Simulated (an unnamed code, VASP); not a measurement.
# Cross-check of ZnSe (Stilleite) between VASP and the unnamed code

One calculation is typed for both programs; each brings its own data sets and cutoff. How far apart do they land?

Method: plane waves, with VASP 6.6.1 beside it; relaxation of cell and atoms at PBEsol and relaxation of cell and atoms at r2SCAN with rVV10, in the unnamed code.

## 1. The structure

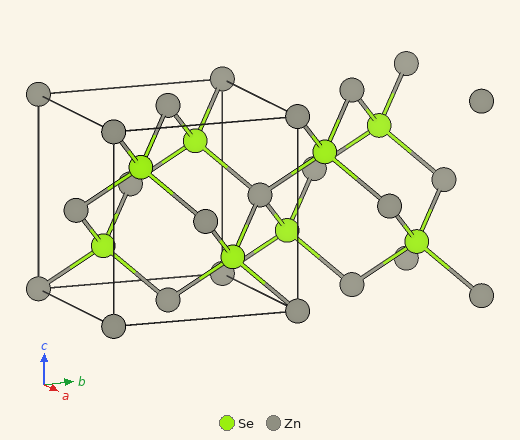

The cell as given, slightly off an axis (selenium green, zinc grey). 1×2×1 cells are drawn. This picture shows the conventional cell, with its axes. Bonds to atoms that aren't drawn are left out. Some periodic images of atoms are drawn too.

## 2. VASP: relaxation of cell and atoms, PBEsol

The relaxed volume is the usual yardstick between codes: its relative difference is about their pressure difference at one cell divided by the bulk modulus.

Lines of VASP's logs that name or quote its potential files are left out.

Contents of INCAR:

```
SYSTEM = ZnSe
PREC = Accurate
ENCUT = 450
EDIFF = 1E-07
NELM = 100
ISMEAR = 0
SIGMA = 0.03
LREAL = .FALSE.
ALGO = Normal
GGA = PS
NBANDS = 15
LORBIT = 11
LWAVE = .FALSE.
LCHARG = .FALSE.
KPAR = 4
IBRION = 2
NSW = 50
ISIF = 3
EDIFFG = -0.002
```

Contents of POSCAR:

```
ZnSe
1.0
    0.0000000000      2.8338000000      2.8338000000
    2.8338000000      0.0000000000      2.8338000000
    2.8338000000      2.8338000000      0.0000000000
Se Zn
1 1
Direct
    0.7500000000      0.7500000000      0.7500000000
    0.0000000000      0.0000000000      0.0000000000
```

Contents of KPOINTS:

```
Automatic mesh
0
Gamma
10 10 10
0 0 0
```

PAW data sets: Se and Zn (PBE family, release 64).

On the command line:

```console
$ mpirun -np 4 vasp_std
```

Numbers of over 12 decimals in the logs are rounded to 6 here.

What it wrote:

```text
[banner, memory and clock lines left out]
running    4 mpi-ranks, on    1 nodes
 distrk:  each k-point on    1 cores,    4 groups
 distr:  one band on    1 cores,    1 groups

 POSCAR found type information on POSCAR SeZn
 POSCAR found :  2 types and       2 ions
|                                                                             |
|               ----> ADVICE to this user running VASP <----                  |
|                                                                             |
|     You enforced a specific xc type in the INCAR file but a different       |
|     [... a line on the potential file left out ...]
|     I HOPE YOU KNOW WHAT YOU ARE DOING!                                     |
|                                                                             |

 LDA part: xc-table for (Slater+PW92), standard interpolation
 POSCAR, INCAR and KPOINTS ok, starting setup
 FFT: planning ... GRIDC
 FFT: planning ... GRID_SOFT
 FFT: planning ... GRID
 WAVECAR not read
 entering main loop
       N       E                     dE             d eps       ncg     rms          rms(c)
DAV:   1     0.823378329336E+02    0.82338E+02   -0.81818E+03  1410   0.124E+03
DAV:   2    -0.193914490928E+01   -0.84277E+02   -0.79575E+02  1550   0.243E+02
DAV:   3    -0.703532299568E+01   -0.50962E+01   -0.50772E+01  1718   0.607E+01
DAV:   4    -0.707533316965E+01   -0.40010E-01   -0.40003E-01  1648   0.591E+00
DAV:   5    -0.707553141617E+01   -0.19825E-03   -0.19825E-03  1809   0.378E-01    0.466E+00
DAV:   6    -0.679090203426E+01    0.28463E+00   -0.66759E-01  1829   0.288E+01    0.363E+00
DAV:   7    -0.677251268712E+01    0.18389E-01   -0.17460E-01  1564   0.408E+00    0.158E+00
DAV:   8    -0.677004445874E+01    0.24682E-02   -0.39680E-03  1773   0.669E-01    0.432E-01
DAV:   9    -0.676984682696E+01    0.19763E-03   -0.83470E-04  1690   0.305E-01    0.656E-02
DAV:  10    -0.676990375743E+01   -0.56930E-04   -0.19567E-04  1678   0.163E-01    0.224E-02
DAV:  11    -0.676989423324E+01    0.95242E-05   -0.33783E-05  1933   0.811E-02    0.373E-03
DAV:  12    -0.676989457557E+01   -0.34234E-06   -0.54047E-06  1627   0.161E-02    0.195E-03
DAV:  13    -0.676989467608E+01   -0.10051E-06   -0.24308E-07  1655   0.449E-03    0.825E-04
DAV:  14    -0.676989466664E+01    0.94408E-08   -0.15496E-08  1146   0.999E-04
   1 F= -.67698947E+01 E0= -.67698947E+01  d E =-.676989E+01
 curvature:   0.00 expect dE= 0.000E+00 dE for cont linesearch  0.000E+00
 trial: gam= 0.00000 g(F)=  0.962E-46 g(S)=  0.538E-02 ort = 0.000E+00 (trialstep = 0.100E+01)
 search vector abs. value=  0.538E-02
 bond charge predicted
       N       E                     dE             d eps       ncg     rms          rms(c)
DAV:   1    -0.684788780548E+01   -0.77993E-01   -0.86331E-01  1753   0.183E+01    0.196E+00
DAV:   2    -0.678182833256E+01    0.66059E-01   -0.22258E-01  1739   0.143E+01    0.696E-01
DAV:   3    -0.677406453682E+01    0.77638E-02   -0.83094E-03  1766   0.125E+00    0.339E-01
DAV:   4    -0.677201678615E+01    0.20478E-02   -0.16765E-03  1774   0.527E-01    0.135E-01
DAV:   5    -0.677176637161E+01    0.25041E-03   -0.30818E-04  2101   0.314E-01    0.117E-02
DAV:   6    -0.677176709050E+01   -0.71889E-06   -0.75901E-05  1550   0.107E-01    0.117E-02
DAV:   7    -0.677176724220E+01   -0.15170E-06   -0.75615E-06  1767   0.448E-02    0.617E-03
DAV:   8    -0.677176700154E+01    0.24067E-06   -0.16392E-06  1809   0.238E-02    0.114E-03
DAV:   9    -0.677176699297E+01    0.85674E-08   -0.75835E-08  1132   0.271E-03
   2 F= -.67717670E+01 E0= -.67717670E+01  d E =-.187233E-02
 trial-energy change:   -0.001872  1 .order   -0.001820   -0.005377    0.001738
 step:   0.7638(harm=  0.7557)  dis= 0.00000  next Energy=    -6.771972 (dE=-0.208E-02)
 bond charge predicted
       N       E                     dE             d eps       ncg     rms          rms(c)
DAV:   1    -0.677615759426E+01   -0.43906E-02   -0.48675E-02  1732   0.447E+00    0.457E-01
DAV:   2    -0.677253730278E+01    0.36203E-02   -0.11325E-02  1746   0.282E+00    0.167E-01
DAV:   3    -0.677209865975E+01    0.43864E-03   -0.40705E-04  1536   0.189E-01    0.801E-02
DAV:   4    -0.677198632618E+01    0.11233E-03   -0.66397E-05  1774   0.104E-01    0.309E-02
DAV:   5    -0.677197259534E+01    0.13731E-04   -0.15588E-05  2130   0.650E-02    0.270E-03
DAV:   6    -0.677197283476E+01   -0.23942E-06   -0.34576E-06  1529   0.212E-02    0.267E-03
DAV:   7    -0.677197314245E+01   -0.30768E-06   -0.31206E-07  1312   0.117E-02    0.148E-03
DAV:   8    -0.677197306587E+01    0.76575E-07   -0.93401E-08   768   0.662E-03
   3 F= -.67719731E+01 E0= -.67719731E+01  d E =-.207840E-02
 curvature:  -0.38 expect dE=-0.723E-08 dE for cont linesearch -0.723E-08
 trial: gam= 0.00000 g(F)=  0.712E-45 g(S)=  0.192E-07 ort =-0.101E-04 (trialstep = 0.953E+00)
 search vector abs. value=  0.193E-07
 reached required accuracy - stopping structural energy minimisation
```

From OUTCAR (step 2):

```text
ion  position               nearest neighbor table
   1  0.750  0.750  0.750-   2 2.45   2 2.45   2 2.45   2 2.45
   2  0.000  0.000  0.000-   1 2.45   1 2.45   1 2.45   1 2.45

  LATTYP: Found a face centered cubic cell.
 ALAT       =     5.6676000000

 Subroutine GETGRP returns: Found 24 space group operations
 (whereof 24 operations were pure point group operations)

The static configuration has the point symmetry T_d .

 Found     47 irreducible k-points:

   k-points           NKPTS =     47   k-points in BZ     NKDIM =     47   number of bands    NBANDS=     15

   dimension x,y,z NGX =    28 NGY =   28 NGZ =   28
   dimension x,y,z NGXF=    56 NGYF=   56 NGZF=   56

   ENCUT  =  450.0 eV  33.07 Ry    5.75 a.u.   6.93  6.93  6.93*2*pi/ulx,y,z

   NELECT =      18.0000    total number of electrons

 k-points in reciprocal lattice and weights: Automatic mesh
   0.00000000  0.00000000  0.00000000       0.001
   0.10000000  0.00000000  0.00000000       0.008
   0.20000000  0.00000000  0.00000000       0.008
   0.30000000  0.00000000  0.00000000       0.008
   0.40000000  0.00000000  0.00000000       0.008
   0.50000000  0.00000000  0.00000000       0.004
   0.10000000  0.10000000  0.00000000       0.006
   0.20000000  0.10000000  0.00000000       0.024
   0.30000000  0.10000000  0.00000000       0.024
[...]
-0.30000000  0.40000000  0.20000000       0.024
  -0.30000000  0.50000000  0.20000000       0.012

 average (electrostatic) potential at core
       1 -55.8386       2 -36.8386

 E-fermi :   1.8201

 k-point     1 :       0.0000    0.0000    0.0000
  band No.  band energies     occupation
    ...
      5      -4.6099      2.00000
      6      -4.6099      2.00000
      7       1.6185      2.00000
      8       1.6185      2.00000
      9       1.6185      2.00000
     10       2.8486      0.00000
     11       7.3439      0.00000
     12       7.3439      0.00000
     13       7.3439      0.00000
     14      11.4144      0.00000
    ...

 k-point     2 :       0.1000    0.0000    0.0000
  band No.  band energies     occupation
    ...
      5      -4.6110      2.00000
      6      -4.6110      2.00000
      7       0.6138      2.00000
      8       1.5137      2.00000
      9       1.5137      2.00000
     10       3.6399      0.00000
     11       7.2665      0.00000
     12       7.5197      0.00000
     13       7.5197      0.00000
     14      12.0483      0.00000
    ...

 k-point     3 :       0.2000    0.0000    0.0000
  band No.  band energies     occupation
    ...
      5      -4.6116      2.00000
      6      -4.6116      2.00000
      7      -0.8182      2.00000
      8       1.2639      2.00000
      9       1.2639      2.00000
     10       4.2543      0.00000
     11       7.6334      0.00000
     12       7.8684      0.00000
     13       7.8684      0.00000
     14      11.9354      0.00000
    ...

  Total        0.0005145      0.0005145      0.0005145      0.0000000     -0.0000000      0.0000000
  in kB        0.0183860      0.0183860      0.0183860      0.0000000     -0.0000000      0.0000000
  external PRESSURE =       0.0183860 kB  Pullay stress =       0.0000000 kB

  energy-cutoff  :      450.00
  volume of cell :       44.83
      direct lattice vectors                 reciprocal lattice vectors
     0.000000000  2.819568866  2.819568866    -0.177332076  0.177332076  0.177332076
     2.819568866  0.000000000  2.819568866     0.177332076 -0.177332076  0.177332076
     2.819568866  2.819568866  0.000000000     0.177332076  0.177332076 -0.177332076

 POSITION                                       TOTAL-FORCE (eV/Angst)
 -----------------------------------------------------------------------------------
      4.22935      4.22935      4.22935         0.000000      0.000000      0.000000
      0.00000      0.00000      0.00000        -0.000000     -0.000000     -0.000000
 -----------------------------------------------------------------------------------
    total drift:                               -0.000001     -0.000001     -0.000001

  FREE ENERGIE OF THE ION-ELECTRON SYSTEM (eV)
  ---------------------------------------------------
  free  energy   TOTEN  =        -6.7719730659 eV

  energy  without entropy=       -6.7719730659  energy(sigma->0) =       -6.77197307

 reached required accuracy - stopping structural energy minimisation

 total charge
# of ion       s       p       d       tot
------------------------------------------
    1        1.438   2.420   0.032   3.889
    2        0.542   0.462   9.785  10.789
--------------------------------------------------
tot          1.979   2.882   9.817  14.678

[... 3 further parts left out ...]
```

## 3. The unnamed code: relaxation of cell and atoms, PBEsol

The unnamed code runs on its default PAW (the set named soft_2) files.

The same cell, functional, mesh and smearing now go to the unnamed code, which takes its cutoff from its data sets.

Contents of input.yaml:

```yaml
crystal:
  lattice:
    - [0.0, 2.8338, 2.8338]
    - [2.8338, 0.0, 2.8338]
    - [2.8338, 2.8338, 0.0]
  atoms:
    - { symbol: Se, position: [0.75, 0.75, 0.75] }
    - { symbol: Zn, position: [0.0, 0.0, 0.0] }
hamiltonian:
  xc: pbesol
  pseudopotentials: { kind: paw }
kpoints:
  mp_grid: { grid: [10, 10, 10] }
scf:
  occupations: { method: gaussian, width: 0.03 }
relax:
  f_tol: 0.01
  max_steps: 60
  cell: { stress_tol: 0.05 }
output:
  forces: true
  stress: true
```

On the command line:

```console
$ dft run input.yaml --threads 4 --pin off --max-ram 9216MiB --backend cpu --events-out ev --progress --plain --runs-dir out
```

What it wrote:

```text
Engine: dft, aarch64-unknown-linux-gnu
Pseudopotentials: kind: paw
Pseudopotential: Se, paw, valence charge 16, recommended cutoff 420 eV (normal), Se.paw
Pseudopotential: Zn, paw, valence charge 12, recommended cutoff 420 eV (normal), Zn.paw
Functional definition: PBEsol
  exchange = pbesol_x
  correlation = pbesol_c
Crystal: 2 atoms, lattice volume = 45.513 Å³
Basis set: ecut = 420 eV, 893 PW (Γ), exchange–correlation on 54×54×54 points (8 copies of the dense FFT grid, shifted against one another)
Bands: 18, of which v1, the nominal top of the filled ones, is band 14 counted from 1 (13 counted from 0)
Symmetry: 24 space group operations
Space group: F-43m (ITA 216), of the structure as read, at distance tolerance 3.6e-5 Å
k-points: 47 of 1000 (time reversal used)
Non-local potential: Se, projectors of the file, l = 0: 2, l = 1: 2, l = 2: 3, l = 3: 1
Non-local potential: Zn, projectors of the file, l = 0: 2, l = 1: 2, l = 2: 3, l = 3: 1
PAW form: soft (Blöchl's): semilocal exchange-correlation on the pseudo side does not see the compensation charge
PAW frozen core: Se, regenerated for the run's functional, and the local potential with it (the file was generated under x = pbe(κ = 0.804, μ = 0.219515), c = pbe(β = 0.066725))
PAW frozen core: Zn, regenerated for the run's functional, and the local potential with it (the file was generated under x = pbe(κ = 0.804, μ = 0.219515), c = pbe(β = 0.066725))
PAW one-centre angular grid: Se, 590 points (default); XC on 64 Gauss nodes
PAW one-centre angular grid: Zn, 590 points (default); XC on 64 Gauss nodes
Initial density: superposition of atomic densities (neutral atoms: chi_scale 0, normalization atom), corrected by the library's trained network
Initial wavefunctions: pseudopotential atomic-orbital guess
Functional: x = pbesol(κ = 0.804, μ = 0.123457), c = pbesol(β = 0.046)
SCF iter   1: F=—  HF=-8706.454737 eV  |F-HF|=—  |Δ(HF+E_count)|=         —  Δρ=3.90e-3  dr2=6.96e-3  ethr=1.77e-3  ⟨swp⟩=6.0  Hψ=4310  notcnv=0
preconditioner: auto → none  [insulator: Δε(μ)=1.137 eV  Ē_g=11.810 eV  σ=0.030 eV  W_gap=1.00  n_scr=14 (ndim 8)  ℏωp=23.4 eV  f_vac=0.121  D(μ)=0.00/eV (n_scr^D=0)  ε∞_Penn≈4.9]
SCF iter   2: F=—  HF=-8706.452340 eV  |F-HF|=—  |Δ(HF+E_count)|=   2.40e-3  Δρ=9.70e-4  dr2=2.58e-4  ethr=2.49e-5  ⟨swp⟩=2.0  Hψ=1815  notcnv=0
SCF iter   3: F=—  HF=-8706.452306 eV  |F-HF|=—  |Δ(HF+E_count)|=   3.45e-5  Δρ=7.86e-4  dr2=1.61e-4  ethr=9.23e-7  ⟨swp⟩=2.0  Hψ=1222  notcnv=0
SCF iter   4: F=—  HF=-8706.452288 eV  |F-HF|=—  |Δ(HF+E_count)|=   1.79e-5  Δρ=2.42e-4  dr2=1.80e-5  ethr=5.76e-7  ⟨swp⟩=2.0  Hψ=1167  notcnv=0
SCF iter   5: F=—  HF=-8706.452293 eV  |F-HF|=—  |Δ(HF+E_count)|=   4.90e-6  Δρ=5.56e-5  dr2=8.72e-7  ethr=6.41e-8  ⟨swp⟩=2.0  Hψ=1009  notcnv=0
SCF iter   6: F=-8706.452293 eV  HF=-8706.452293 eV  |F-HF|=2.20e-8  |Δ(HF+E_count)|=   7.13e-7  Δρ=7.88e-6  dr2=1.93e-8  ethr=3.57e-10  ⟨swp⟩=4.0  Hψ=3010  notcnv=0
SCF 1 converged in 6 iterations: F = -8706.452293 eV  dr2 = 1.93e-8
  greatest PAW one-centre occupation: 1.000 electrons in one spin orbital (limit 2), on the Se atom at site 0 (counted from 0), in its partial waves of l = 2
relax step   1: F+E_penalty+E_count = -8706.45229348 eV  Δ(F+E_penalty+E_count) = +0.000e0 eV  max|allowed force component| = 1.712e-16 eV/Å  Δτ_max = 0.0000 Å  P = -1.134 GPa  Ω = 45.513 Å³  (6 SCF iters, dr2 threshold 1.00e-7 eV, accepted)
[...]
relax step   2: F+E_penalty+E_count = -8706.45525117 eV  Δ(F+E_penalty+E_count) = -2.958e-3 eV  max|allowed force component| = 4.279e-17 eV/Å  Δτ_max = 0.0000 Å  P = -0.288 GPa  Ω = 44.896 Å³  energy of the carried Pulay correction = +1.960e-4 eV  (5 SCF iters, dr2 threshold 2.00e-7 eV, accepted)
[...]
relax step   3: F+E_penalty+E_count = -8706.45549805 eV  Δ(F+E_penalty+E_count) = -2.469e-4 eV  max|allowed force component| = 6.765e-17 eV/Å  Δτ_max = 0.0000 Å  P = +0.010 GPa  Ω = 44.689 Å³  energy of the carried Pulay correction = +2.622e-4 eV  (4 SCF iters, dr2 threshold 2.00e-7 eV, accepted)
[...]
relax step   4: F+E_penalty+E_count = -8706.45525083 eV  Δ(F+E_penalty+E_count) = +2.472e-4 eV  max|allowed force component| = 5.609e-17 eV/Å  Δτ_max = 0.0000 Å  P = +0.009 GPa  Ω = 44.689 Å³  stress off target by 8.97e-3 GPa  SCF on the basis re-selected at this cell (its energy is not comparable with the rows above)  (6 SCF iters)
basis re-selected at this cell: Δ(F+E_penalty+E_count) = +2.472e-4 eV, ΔP = -0.001 GPa vs the last step (what re-selecting the basis moved, of the pressure what is left beyond the Pulay correction that the steps carried, after the strain that the cell walked since its last selection, with what the two solves' SCF thresholds leave and, on support functions, any second-order correction that the steps lacked; it is no m [...]
SCF converged after 6 iterations
Free energy (F): -8706.455251 eV
Harris-Foulkes:  -8706.455251 eV  (|F-HF|=3.64e-12)
Internal energy: -8706.455251 eV  (E = F + TS)
E sigma→0 (E₀):  -8706.455251 eV
Fermi energy:    7.519465 eV
--- Per-component energies (eV) ---
  E_band       = -380.528750
  E_kinetic    = 250.417728
  E_local      = -4367.099025  (includes V_loc(G=0)·N_el)
  E_nonlocal   = 22.590085
  E_hartree    = 2021.299009
  E_xc         = -239.173857
  E_vxc        = -150.838813  (∫ρ·V_xc dr)
  E_paw        = -3658.723494  (= ΣΔE_a)
  E_vpaw       = -178.195827  (= ΣTr[D̂ρ^β])
  E_aug_tail   = -0.000929  (compensation charges beyond the density's cutoff)
  E_ewald      = -2737.570573
  E_core_change = 1.805805  (= ΣΔE_core)
  E_smearing   = -0.000000  (= −TS)
  E_closure    = -0.000000  (closes the sum)
  Σ components = -8706.455251   (vs F -8706.455251, Δ=0.00e0)
--- Forces (eV/Å), atoms counted from 1 ---
  atom   1  Se     0.00000000    -0.00000000    -0.00000000
  atom   2  Zn    -0.00000000     0.00000000     0.00000000
  max |Σ_I F_I| component: 4.39e-17 eV/Å
--- Stress (GPa, compression-positive) ---
        0.008974       0.000000       0.000000
        0.000000       0.008974       0.000000
        0.000000       0.000000       0.008974
  P = ⅓ Tr σ = 0.0090 GPa (0.090 kbar)
--- Relaxed structure (3 steps of the walk, 3 accepted, 1 SCFs on fresh bases) ---
  F+E_penalty+E_count = -8706.45525083 eV   max|allowed force component| = 5.609e-17 eV/Å   (the final SCF, on the basis selected at the relaxed cell)
  cell:  # Å, volume = 44.6889 Å³
    - [0, 2.816588, 2.816588]
    - [2.816588, 0, 2.816588]
    - [2.816588, 2.816588, 0]
  atoms:
    - { symbol: Se, position: [0.750000, 0.750000, 0.750000] }
    - { symbol: Zn, position: [0, 0, 0] }
```

Wall time 4.1 s (4 threads of Arm Neoverse V1, shared host); peak memory 0.38 GiB; 14 s of CPU time.

## 4. Differences

Known differences besides the PAW data sets themselves: both relaxations stop at a tolerance, which leaves soft axes loose, and VASP keeps its plane-wave basis; the data sets hold 28 valence electrons in the unnamed code (default PAW (the set named soft_2) files) and 18 in VASP; the cutoff is 420 eV in the unnamed code and 450 eV in VASP; the unnamed code makes its cores anew for this functional, VASP keeps those of its PBE data sets; VASP leaves aspherical gradient terms in its spheres out (LASPH is not set), the unnamed code keeps them; the unnamed code adds a Pulay correction to the stress that steers its cell, VASP none. Total energies have different zeros and are not compared.

Both answers:

| quantity | unnamed code | VASP | difference |
| --- | --- | --- | --- |
| volume (Å³) | 44.69 | 44.83 | -0.32 % |
| edge a after relaxation, in the typed setting (Å) | 3.983 | 3.987 | -0.11 % |

The walks stopped with 0.01 GPa left in the unnamed code and 0.00 GPa in VASP; each walk ends within a tolerance, so the volume difference is uncertain by about these residues over the bulk modulus, most in soft cells.

[end of part 1 of 2]

[Lines on the potential files, build, host, timing and source positions are cut from VASP's logs without a mark.]

[Logs are printed without paths, hosts, clocks, repeated set-up lines and the standing remarks that a program may print on its own settings, such as how far it seeks lower states.]

[Hosts, paths, dates, database ids (printed as entryN), source tags and the programs' standing remarks are cut or masked in the printed files.]
